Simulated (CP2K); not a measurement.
**HF/3-21G run of SF4 (SMILES FS(F)(F)F)**

Aim: the vertical ionisation energy of SF4 at HF/3-21G, from 2 runs. 

The calculation is run with CP2K 2026.2.

**Experimental background.**

NIST CCCBDB quotes, for the gas: dipole moment 0.63 D.

The runs below are set against these values where they give the same quantity.

### Step 1. The molecule

SF4: 5 atoms, total charge 0, spin state singlet. SMILES: `FS(F)(F)F`. Geometry: relaxed at PBE0-D4/def2-TZVP.

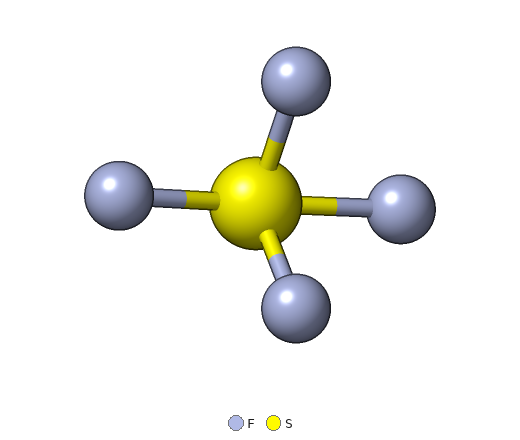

Viewed from a chosen angle; fluorine light blue, sulfur yellow.

### Step 2. A single-point energy at HF/3-21G

The input, molecule.xyz:

```xyz
5

F     -0.561200    -0.228000     1.172800
S      0.064000    -0.357400    -0.243000
F      1.536700    -0.462000     0.491400
F     -1.440100    -0.077300    -0.858200
F      0.400600     1.124600    -0.563100
```

The input, run.inp:

```
&GLOBAL
  PROJECT run
  RUN_TYPE ENERGY
  PRINT_LEVEL MEDIUM
&END

&FORCE_EVAL
  METHOD QS
  &DFT
    BASIS_SET_FILE_NAME ./3_21g.basis
    POTENTIAL_FILE_NAME POTENTIAL
    &QS
      METHOD GAPW
      EPS_DEFAULT 1.0E-10
    &END
    &MGRID
      CUTOFF 280
      REL_CUTOFF 50
      NGRIDS 4
    &END
    &POISSON
      PERIODIC NONE
      POISSON_SOLVER MULTIPOLE
    &END
    &SCF
      SCF_GUESS ATOMIC
      EPS_SCF 1.0E-07
      MAX_SCF 150
      ADDED_MOS 5
      &DIAGONALIZATION
        ALGORITHM STANDARD
      &END
      &MIXING
        METHOD DIRECT_P_MIXING
        ALPHA 0.4
      &END
    &END
    &XC
      &XC_FUNCTIONAL NONE
      &END
      &HF
        FRACTION 1
        &SCREENING
          EPS_SCHWARZ 1.0E-10
        &END
        &MEMORY
          MAX_MEMORY 1050
        &END
      &END
    &END
    &PRINT
      &MOMENTS
        PERIODIC F
        REFERENCE COM
        MAX_MOMENT 1
      &END
      &MO ON
        ENERGIES T
        OCCUPATION_NUMBERS T
        NDIGITS 6
        &EACH
          QS_SCF 0
        &END
        ADD_LAST NUMERIC
      &END
      &LOWDIN ON
      &END
      &HIRSHFELD OFF
      &END
      &MO_MOLDEN ON
        NDIGITS 8
      &END
    &END
  &END
  &SUBSYS
    &CELL
      ABC 10 8.6 9
      PERIODIC NONE
    &END
    &TOPOLOGY
      COORD_FILE_NAME molecule.xyz
      COORD_FILE_FORMAT XYZ
      &CENTER_COORDINATES
      &END
    &END
    &KIND F
      BASIS_SET 3-21G
      POTENTIAL ALL
      LEBEDEV_GRID 194
      RADIAL_GRID 100
    &END
    &KIND S
      BASIS_SET 3-21G
      POTENTIAL ALL
      LEBEDEV_GRID 194
      RADIAL_GRID 100
    &END
  &END
&END
```

Started as:

```sh
$ OMP_NUM_THREADS=1 cp2k.psmp -i run.inp -o run.out
```

The program printed:

```text
CP2K| version string:                                       CP2K version 2026.2
[...]
 GLOBAL| Method name                                                        CP2K
[...]
 GLOBAL| Run type                                                         ENERGY
[...]
 DFT| Spin restricted Kohn-Sham (RKS) calculation                            RKS
 DFT| Multiplicity                                                             1
[...]
 DFT| Charge                                                                   0
[...]
 QS| Method:                                                                GAPW
[...]
 QS| Density cutoff [a.u.]:                                                140.0
[...]
 QS| Relative density cutoff [a.u.]:                                        25.0
[...]
                             - Atoms:                                          5
[...]
                             - Spherical basis functions:                     49
[...]
 Number of electrons:                                                         52
[...]
     1 P_Mix/Diag. 0.40E+00    0.5     0.37160771      -791.6637154150 -7.92E+02
[...]
    19 DIIS/Diag.  0.49E-07    0.2     0.00000004      -790.9708510319 -5.68E-13
  *** SCF run converged in    19 steps ***
[...]
  Overlap energy of the core charge distribution:               0.00000006004242
  Self energy of the core charge distribution:               -590.19705086803276
  Core Hamiltonian energy:                                   -242.98675225925791
  Hartree energy:                                              84.90799291753797
  Exchange-correlation energy:                                  0.00000000000000
  Hartree-Fock Exchange energy:                               -65.43161161713894
[...]
                     Mulliken Population Analysis
 #  Atom  Element  Kind  Atomic population                           Net charge
       1     F        1          9.431926                             -0.431926
       2     S        2         14.044761                              1.955239
       3     F        1          9.545808                             -0.545808
       4     F        1          9.545753                             -0.545753
       5     F        1          9.431752                             -0.431752
 # Total charge                             52.000000                 -0.000000
[...]
  Dipole moment [Debye]
    X=  0.2336077E+00 Y= -0.1293423E+01 Z= -0.8845265E+00  Total=      1.5842671
 ENERGY| Total FORCE_EVAL ( QS ) energy [hartree]           -790.970851031880215
[...]
```

Wall time 4.8 s (1 thread of Arm Neoverse V1, shared host); peak memory 0.44 GiB.

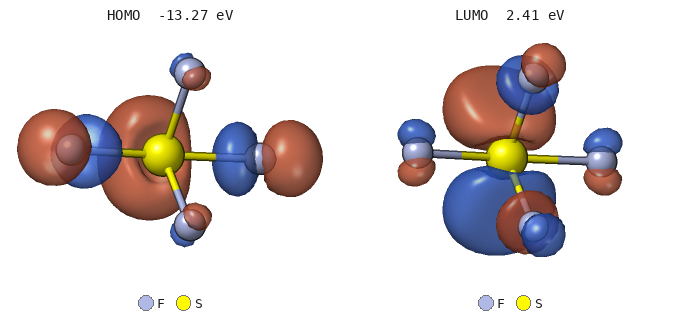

Frontier orbitals of this run, surfaces at ±0.2 Å^-3/2.

### Step 3. The doublet cation at the same level

molecule.xyz is that of step 2.

The input, mol.inp:

```
&force_eval
  method QUICKSTEP
  &dft
    basis_set_file_name ./3_21g.basis
    potential_file_name POTENTIAL
    charge 1
    multiplicity 2
    uks T
    &qs
      method GAPW
      eps_default 1.0E-10
    &end qs
    &mgrid
      cutoff 280
      rel_cutoff 50
      ngrids 4
    &end mgrid
    &poisson
      periodic NONE
      poisson_solver MULTIPOLE
    &end poisson
    &scf
      scf_guess ATOMIC
      eps_scf 1.0E-06
      max_scf 40
      &ot
        minimizer DIIS
        preconditioner FULL_ALL
      &end ot
      &outer_scf
        eps_scf 1.0E-06
        max_scf 8
      &end outer_scf
    &end scf
    &xc
      &xc_functional NONE
      &end xc_functional
      &hf
        fraction 1
        &screening
          eps_schwarz 1.0E-10
        &end screening
        &memory
          max_memory 1050
        &end memory
      &end hf
    &end xc
    &print
      &moments
        periodic F
        reference COM
        max_moment 1
      &end moments
      &mo_cubes
        nlumo 5
        nhomo -1
        write_cube F
      &end mo_cubes
      &lowdin ON
      &end lowdin
      &hirshfeld OFF
      &end hirshfeld
      &mo_molden ON
        ndigits 8
        nlumo 5
      &end mo_molden
    &end print
  &end dft
  &subsys
    &cell
      abc 10 8.6 9
      periodic NONE
    &end cell
    &topology
      coord_file_name molecule.xyz
      coord_file_format XYZ
      &center_coordinates
      &end center_coordinates
    &end topology
    &kind F
      basis_set 3-21G
      potential ALL
      lebedev_grid 194
      radial_grid 100
    &end kind
    &kind S
      basis_set 3-21G
      potential ALL
      lebedev_grid 194
      radial_grid 100
    &end kind
  &end subsys
&end force_eval

&global
  project mol
  run_type ENERGY
  print_level MEDIUM
&end global
```

Started as:

```sh
$ OMP_NUM_THREADS=1 cp2k.psmp mol.inp > mol.out
```

The program printed:

```text
CP2K| version string:                                       CP2K version 2026.2
[...]
 GLOBAL| Method name                                                        CP2K
[...]
 GLOBAL| Run type                                                         ENERGY
[...]
 DFT| Spin unrestricted (spin-polarized) Kohn-Sham calculation               UKS
 DFT| Multiplicity                                                             2
[...]
 DFT| Charge                                                                   1
[...]
 QS| Method:                                                                GAPW
[...]
 QS| Density cutoff [a.u.]:                                                140.0
[...]
 QS| Relative density cutoff [a.u.]:                                        25.0
[...]
                             - Atoms:                                          5
[...]
                             - Spherical basis functions:                     49
[...]
 Number of electrons:                                                         26
[...]
     1 OT DIIS     0.15E+00    0.6     0.20590270      -768.6894916104 -7.69E+02
[...]
    26 OT DIIS     0.15E+00    0.3     0.00000086      -790.5433283952 -1.93E-09
  *** SCF run converged in    26 steps ***
[...]
  Overlap energy of the core charge distribution:               0.00000006004242
  Self energy of the core charge distribution:               -590.19705086803276
  Core Hamiltonian energy:                                   -243.94277472048998
  Hartree energy:                                              85.66167503374959
  Exchange-correlation energy:                                  0.00000000000000
  Hartree-Fock Exchange energy:                               -64.91250727161830
[...]
                     Mulliken Population Analysis
 #  Atom  Element  Kind  Atomic population (alpha,beta) Net charge  Spin moment
       1     F        1         4.651165     4.693036    -0.344201    -0.041871
       2     S        2         6.974838     6.945402     2.079759     0.029436
       3     F        1         4.861315     4.334523    -0.195838     0.526792
       4     F        1         4.861460     4.333913    -0.195373     0.527546
       5     F        1         4.651223     4.693125    -0.344348    -0.041902
 # Total charge and spin       26.000000    25.000000     1.000000     1.000000
[...]
  Dipole moment [Debye]
    X=  0.4505504E+00 Y= -0.2521388E+01 Z= -0.1720264E+01  Total=      3.0854011
[...]
 HOMO - LUMO gap [eV] :   14.423315
 ENERGY| Total FORCE_EVAL ( QS ) energy [hartree]           -790.543328395183380
[...]
```

It took 24 s on 1 thread of Arm Neoverse V1, shared host; peak memory 0.46 GiB.

### Step 4. Results

Level: HF/3-21G.

```
                                          quantity          value
                         singlet SF4: total energy  -790.97085 Eh
                        singlet SF4: dipole moment         1.58 D
                          singlet SF4: HOMO energy      -13.27 eV
                          singlet SF4: LUMO energy        2.41 eV
                        singlet SF4: HOMO–LUMO gap       15.68 eV
                      doublet cation: total energy  -790.54333 Eh
doublet cation: HOMO energy (highest over α and β)      -23.89 eV
 doublet cation: LUMO energy (lowest over α and β)       -9.95 eV
                              doublet cation: ⟨S²⟩          0.860
vertical ionisation energy (to the doublet cation)      11.633 eV
```

The vertical ionisation energy comes to 11.63 eV (1122 kJ/mol). −ε(HOMO) before ionisation, 13.27 eV, is 1.63 eV above this ionisation energy. At HF/3-21G: The measured dipole moment is 0.63 D (NIST CCCBDB); the computed value is 0.95 D (151 %) too high. ⟨S²⟩ (doublet cation) is 0.86 where a pure doublet has 0.75: the reference is spin-contaminated.
